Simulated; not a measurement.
**CoO: single-point calculation (part 1 of 2)**

System: CoO (R3m, 12 atoms in the cell).
Method: DFT, PBE, plane waves, PAW, Ueff = 3.32 eV on Co d, spin-polarised.

The structure derives from a Materials Project entry. Figures and captions count atoms from 1; the log counts them from 0 in places.

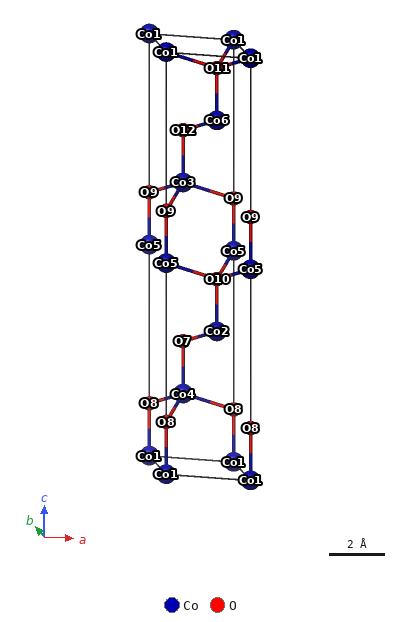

**Figure 1.** The structure as given in the input (ball-and-stick view of the cell of the calculation, seen slightly off an axis; atoms are numbered from 1 in the order of the input).

The input:
```yaml
crystal:
  lattice:
    - [3.2732651804, 0.0, 0.0]
    - [-1.6366325902, 2.8347307995, 0.0]
    - [0.0, 0.0, 15.8412842283]
  atoms:
    - { symbol: Co, position: [0.0, 0.0, 0.0005151459], spin: -2.64 }
    - { symbol: Co, position: [0.6666666667, 0.3333333333, 0.3338484792], spin: -2.64 }
    - { symbol: Co, position: [0.3333333333, 0.6666666667, 0.6671818126], spin: -2.64 }
    - { symbol: Co, position: [0.3333333333, 0.6666666667, 0.1671816664], spin: 2.64 }
    - { symbol: Co, position: [0.0, 0.0, 0.5005149997], spin: 2.64 }
    - { symbol: Co, position: [0.6666666667, 0.3333333333, 0.8338483331], spin: 2.64 }
    - { symbol: O, position: [0.3333333333, 0.6666666667, 0.2911519617] }
    - { symbol: O, position: [0.0, 0.0, 0.1244852094] }
    - { symbol: O, position: [0.0, 0.0, 0.624485295] }
    - { symbol: O, position: [0.6666666667, 0.3333333333, 0.4578185427] }
    - { symbol: O, position: [0.6666666667, 0.3333333333, 0.9578186283] }
    - { symbol: O, position: [0.3333333333, 0.6666666667, 0.791151876] }
basis:
  ecutwfc: 420
  ecutrho_ratio: 6
kpoints:
  mp_grid: { grid: [4, 4, 1] }
hamiltonian:
  xc: pbe
  hubbard: { sites: [{ species: Co, l: d, u_eff: 3.32 }] }
scf:
  occupations: { method: gaussian, width: 0.02 }
output:
  forces: true
  eigenvalues: true
  stress: true
magnetization:
  spin_polarized: true
```

Machine: 1 thread of Intel Xeon @ 2.50GHz (Skylake/Cascade Lake), 64 GiB of memory available, shared host.

Command:
```bash
dft run input.yaml --threads 1 --pin off --max-ram 2560MiB --backend cpu --events-out ev --progress --plain --runs-dir out
```

The program's output:
```
Co: projections on atomic orbitals take those of the free atom [Ne] 3s2 3p6 3d7 4s2, of charge +0.00 (hamiltonian.pseudopotentials.projection_atoms); the dataset's partial waves leave at most 1.4e-6 of an orbital's norm unspanned inside its sphere
O: projections on atomic orbitals take those of the free atom [He] 2s2 2p4, of charge +0.00 (hamiltonian.pseudopotentials.projection_atoms); the dataset's partial waves leave at most 1.9e-8 of an orbital's norm unspanned inside its sphere
Engine: dft, x86_64-unknown-linux-gnu
Pseudopotentials: kind: paw
Pseudopotential: Co, paw, valence charge 17, recommended cutoff 420 eV (normal), Co.paw
Pseudopotential: O, paw, valence charge 6, recommended cutoff 420 eV (normal), O.paw
Functional definition: PBE
  parameter kappa = 0.804
  parameter beta = 0.06672455060314922
  exchange = pbe_x(kappa = kappa, mu = beta*pi^2/3)
  correlation = pbe_c(beta = beta)
Crystal: 12 atoms, lattice volume = 146.989 Å³
Basis set: ecut = 420 eV, 2921 PW (Γ), exchange–correlation on 54×54×270 points (8 copies of the dense FFT grid, shifted against one another)
Bands: 93, of which v1, the nominal top of the filled ones, is band 69 counted from 1 (68 counted from 0)
Symmetry: 18 space group operations
Space group: R3m (ITA 160), of the structure as read, at distance tolerance 5.3e-5 Å
Magnetic group: BNS 160.68 (UNI 1298), of the structure as read, at distance tolerance 5.3e-5 Å
k-points: 4 of 16 (time reversal used)
Non-local potential: Co, projectors of the file, l = 0: 3, l = 1: 2, l = 2: 3, l = 3: 1
Non-local potential: O, projectors of the file, l = 0: 2, l = 1: 2, l = 2: 1
PAW form: soft (Blöchl's): semilocal exchange-correlation on the pseudo side does not see the compensation charge
PAW one-centre angular grid: Co, 590 points (default); XC on 64 Gauss nodes
PAW one-centre angular grid: O, 110 points (default); XC on 64 Gauss nodes
Initial density: superposition of atomic densities (chi_scale 0.1, normalization cell, long waves kept (reshape's long-wave potential 0.00 eV rms))
Starting moments: Σ|m| = 15.84 μB on 6 of 12 sites
Starting magnetic order: antiferromagnet; a translation exchanges its spin sublattices: spin-degenerate at every k-point
Initial wavefunctions: pseudopotential atomic-orbital guess
Functional: x = pbe(κ = 0.804, μ = 0.2195149727645171), c = pbe(β = 0.06672455060314922)
the translation (0, 0, 0.5) carries every atom to within crystal.symmetry.tolerance of an atom of its element with the starting moment reversed, but both spin channels are solved: the dense FFT box has an odd point count along it
SCF iter   1: F=—  HF=-34155.637893 eV  |F-HF|=—  |Δ(HF+E_count)|=         —  Δρ=2.12e-1 (↑2.12e-1 ↓2.12e-1)  dr2=1.68e2  dr2_m=1.31e1  M=-0.000 μB ∫|m|=9.016 μB  β_m=0.30  ethr=3.10e-3  ⟨swp⟩=6.0  Hψ=2572  notcnv=0  defer=18
preconditioner: auto → Resta (q_TF=auto, 2.700 Å⁻¹)  ε∞=7.4  [insulator: Δε(μ)=0.089 eV  Ē_g=11.463 eV  σ=0.020 eV  W_gap=0.78  n_scr=54 (ndim 8)  ℏωp=29.1 eV  f_vac=0.000  D(μ)=37.60/eV (n_scr^D=814)  ε∞_Penn≈7.4]
spin=Collinear: Resta preconditioning applied to the charge; magnetization (m = ρ↑ − ρ↓) channel mixes plain (no charge-response kernel on spin).
SCF iter   2: F=—  HF=-34143.652080 eV  |F-HF|=—  |Δ(HF+E_count)|=    1.20e1  Δρ=9.22e-2 (↑9.22e-2 ↓9.22e-2)  dr2=1.69e1  dr2_m=4.01e0  M=0.000 μB ∫|m|=16.252 μB  β_m=1.00  ethr=3.10e-3  ⟨swp⟩=3.0  Hψ=1657  notcnv=0  defer=144
SCF iter   3: F=—  HF=-34143.337538 eV  |F-HF|=—  |Δ(HF+E_count)|=   3.15e-1  Δρ=3.94e-2 (↑3.94e-2 ↓3.94e-2)  dr2=4.14e0  dr2_m=8.55e-2  M=0.000 μB ∫|m|=16.241 μB  β_m=0.30  ethr=3.10e-3  ⟨swp⟩=2.8  Hψ=1500  notcnv=0  defer=126
SCF iter   4: F=—  HF=-34148.091319 eV  |F-HF|=—  |Δ(HF+E_count)|=    4.75e0  Δρ=5.30e-2 (↑5.30e-2 ↓5.30e-2)  dr2=1.04e1  dr2_m=2.53e-1  M=0.000 μB ∫|m|=15.510 μB  β_m=0.30  ethr=3.00e-3  ⟨swp⟩=3.0  Hψ=1504  notcnv=0  defer=130
SCF iter   5: F=—  HF=-34147.338714 eV  |F-HF|=—  |Δ(HF+E_count)|=   7.53e-1  Δρ=1.28e-2 (↑1.28e-2 ↓1.28e-2)  dr2=2.16e-1  dr2_m=1.24e-1  M=0.000 μB ∫|m|=16.323 μB  β_m=1.00  ethr=3.00e-3  ⟨swp⟩=2.6  Hψ=1243  notcnv=0  defer=126
SCF iter   6: F=—  HF=-34148.473337 eV  |F-HF|=—  |Δ(HF+E_count)|=    1.13e0  Δρ=1.21e-2 (↑1.21e-2 ↓1.21e-2)  dr2=6.12e-1  dr2_m=2.56e-2  M=0.000 μB ∫|m|=16.572 μB  β_m=1.00  ethr=1.57e-4  ⟨swp⟩=3.2  Hψ=1046  notcnv=0  defer=126
SCF iter   7: F=—  HF=-34148.980910 eV  |F-HF|=—  |Δ(HF+E_count)|=   5.08e-1  Δρ=4.49e-3 (↑4.49e-3 ↓4.48e-3)  dr2=1.21e-1  dr2_m=1.19e-3  M=0.000 μB ∫|m|=16.600 μB  β_m=1.00  ethr=1.57e-4  ⟨swp⟩=2.0  Hψ=1032  notcnv=0  defer=132
SCF iter   8: F=—  HF=-34149.296441 eV  |F-HF|=—  |Δ(HF+E_count)|=   3.16e-1  Δρ=1.61e-3 (↑1.61e-3 ↓1.60e-3)  dr2=9.65e-3  dr2_m=2.36e-4  M=0.000 μB ∫|m|=16.606 μB  β_m=0.30  ethr=8.74e-5  ⟨swp⟩=2.8  Hψ=1116  notcnv=0  defer=132
Mixer restart at iter 8: flushing history
spin-set hold released at iteration 8 (site moments contracting): the magnetisation degrees of freedom join the quasi-Newton model from the next iteration; the mixer history was flushed
SCF iter   9: F=—  HF=-34149.478389 eV  |F-HF|=—  |Δ(HF+E_count)|=   1.82e-1  Δρ=1.68e-3 (↑1.68e-3 ↓1.68e-3)  dr2=8.60e-3  dr2_m=1.51e-3  M=0.000 μB ∫|m|=16.643 μB  β_m=0.65  ethr=7.00e-6  ⟨swp⟩=2.5  Hψ=1236  notcnv=0  defer=132
SCF iter  10: F=—  HF=-34149.686948 eV  |F-HF|=—  |Δ(HF+E_count)|=   2.09e-1  Δρ=1.58e-3 (↑1.58e-3 ↓1.57e-3)  dr2=3.62e-3  dr2_m=1.30e-3  M=0.000 μB ∫|m|=16.730 μB  β_m=0.71  ethr=6.23e-6  ⟨swp⟩=3.2  Hψ=1330  notcnv=0  defer=132
SCF iter  11: F=—  HF=-34149.687832 eV  |F-HF|=—  |Δ(HF+E_count)|=   8.84e-4  Δρ=1.09e-3 (↑1.09e-3 ↓1.09e-3)  dr2=3.76e-3  dr2_m=4.55e-4  M=0.000 μB ∫|m|=16.743 μB  β_m=0.68  ethr=2.62e-6  ⟨swp⟩=2.0  Hψ=1322  notcnv=0  defer=132
SCF iter  12: F=—  HF=-34149.687547 eV  |F-HF|=—  |Δ(HF+E_count)|=   2.86e-4  Δρ=3.28e-4 (↑3.28e-4 ↓3.28e-4)  dr2=1.66e-4  dr2_m=5.52e-5  M=0.000 μB ∫|m|=16.738 μB  β_m=0.84  ethr=2.62e-6  ⟨swp⟩=2.2  Hψ=986  notcnv=0  defer=132
SCF iter  13: F=—  HF=-34149.687812 eV  |F-HF|=—  |Δ(HF+E_count)|=   2.65e-4  Δρ=1.88e-4 (↑1.88e-4 ↓1.88e-4)  dr2=4.98e-5  dr2_m=2.43e-5  M=0.000 μB ∫|m|=16.739 μB  β_m=0.92  ethr=1.20e-7  ⟨swp⟩=2.0  Hψ=1168  notcnv=0  defer=132
SCF iter  14: F=—  HF=-34149.687913 eV  |F-HF|=—  |Δ(HF+E_count)|=   1.01e-4  Δρ=1.21e-4 (↑1.21e-4 ↓1.20e-4)  dr2=4.23e-5  dr2_m=3.50e-6  M=0.000 μB ∫|m|=16.742 μB  β_m=0.78  ethr=3.61e-8  ⟨swp⟩=2.0  Hψ=1210  notcnv=0  defer=132
SCF iter  15: F=—  HF=-34149.687906 eV  |F-HF|=—  |Δ(HF+E_count)|=   7.61e-6  Δρ=4.61e-5 (↑4.59e-5 ↓4.61e-5)  dr2=5.31e-6  dr2_m=3.44e-7  M=0.000 μB ∫|m|=16.742 μB  β_m=0.89  ethr=3.07e-8  ⟨swp⟩=2.0  Hψ=1080  notcnv=0  defer=132
SCF iter  16: F=—  HF=-34149.687907 eV  |F-HF|=—  |Δ(HF+E_count)|=   1.47e-6  Δρ=1.21e-5 (↑9.70e-6 ↓1.21e-5)  dr2=3.81e-7  dr2_m=2.11e-8  M=0.000 μB ∫|m|=16.742 μB  β_m=0.92  ethr=3.85e-9  ⟨swp⟩=2.0  Hψ=954  notcnv=0  defer=132
SCF iter  17: F=—  HF=-34149.687907 eV  |F-HF|=—  |Δ(HF+E_count)|=   2.04e-7  Δρ=8.44e-6 (↑8.44e-6 ↓6.78e-6)  dr2=2.26e-7  dr2_m=3.33e-9  M=0.000 μB ∫|m|=16.742 μB  β_m=0.96  ethr=2.76e-10  ⟨swp⟩=2.1  Hψ=971  notcnv=0  defer=132
SCF iter  18: F=—  HF=-34149.687907 eV  |F-HF|=—  |Δ(HF+E_count)|=   4.18e-8  Δρ=6.90e-6 (↑6.03e-6 ↓6.90e-6)  dr2=1.53e-7  dr2_m=1.58e-9  M=0.000 μB ∫|m|=16.742 μB  β_m=0.79  ethr=1.64e-10  ⟨swp⟩=2.0  Hψ=1116  notcnv=0  defer=132
SCF iter  19: F=-34149.687907 eV  HF=-34149.687907 eV  |F-HF|=2.10e-9  |Δ(HF+E_count)|=   1.78e-8  Δρ=1.62e-6 (↑1.54e-6 ↓1.62e-6)  dr2=7.40e-9  dr2_m=5.02e-10  M=0.000 μB ∫|m|=16.742 μB  ethr=7.25e-11  ⟨swp⟩=10.1  Hψ=3371  notcnv=0
SCF 1 converged in 19 iterations: F = -34149.687907 eV  dr2 = 7.40e-9
  greatest PAW one-centre occupation: 1.003 electrons in one spin orbital (limit 2), on the Co atom at site 5 (counted from 0), in its partial waves of l = 1
Symmetry: 9 space group operations
Initial density: read from a saved state, or passed on in memory by an earlier SCF of this step, an earlier step, the calling program or the single point that the run made first
Starting moments: Σ|m| = 15.84 μB on 6 of 12 sites; this step starts from the density that it was given
Initial wavefunctions: those read from a saved state, or passed on in memory by an earlier step or the calling program
the translation (0, 0, 0.5) carries every atom to within crystal.symmetry.tolerance of an atom of its element with the starting moment reversed, but both spin channels are solved: the run starts from a saved state that isn't shown to keep it, or this solve from the single point that its walk made first
iter 1 solved again at ethr=5.39e-12 eV; its pass at ethr=7.25e-7 eV (dr2=7.44e-9 eV) is discarded
```

Time and hardware: the run behind this (12 atoms in its input) took 39 s (wall time) on one thread of Intel Xeon Platinum 8259CL (Skylake/Cascade Lake). The machine was shared, and the program was a development build.
